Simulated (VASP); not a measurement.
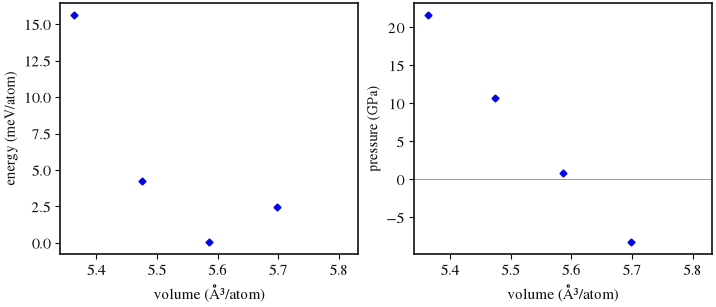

Plotted: energy and pressure against volume for C, space group P6_3/mmc (No. 194).

The given structure:
```
C
1.0
     2.49342    0.00000    0.00000
    -1.24671    2.15936    0.00000
     0.00000    0.00000    4.15033
C
4
Direct
  0.66667 0.33333 0.93724
  0.33333 0.66667 0.43724
  0.66667 0.33333 0.56276
  0.33333 0.66667 0.06276
```

How it was computed, with VASP 6.6.1: plane-wave DFT, no spin polarisation; energies at scaled volumes of the given cell, shape and fractions fixed, counted from the fit's minimum, third-order Birch-Murnaghan fit. Level: HSE06.

| setting | value |
| --- | --- |
| k mesh | 8×8×4 |
| occupations | Gaussian |
| smearing width | 0.02 eV |
| potentials | VASP PAW PBE potentials, recommended |
| wave cutoff | 520 eV |

The point at volume 5.8100 Å³/atom is left out of the plot. What does the calculation give there?

| volume (Å³/atom) | energy (meV/atom) | pressure (GPa) |
| --- | --- | --- |
| 5.8100 | 11.02 | −16.56 |

Limits of the calculation: shape and atomic fractions are frozen while scaling, which makes layered, chain and framework solids too stiff.

Time and hardware: 6 timed runs behind this (HSE06 equation of state; inputs of 4 atoms) took 92 s to 8 min of wall time each (median 98 s), on 4 MPI ranks of Intel Xeon 6975P-C (Granite Rapids). Launch command: `mpirun -np 4 vasp_std > vasp.out`. The hosts were shared with other jobs.
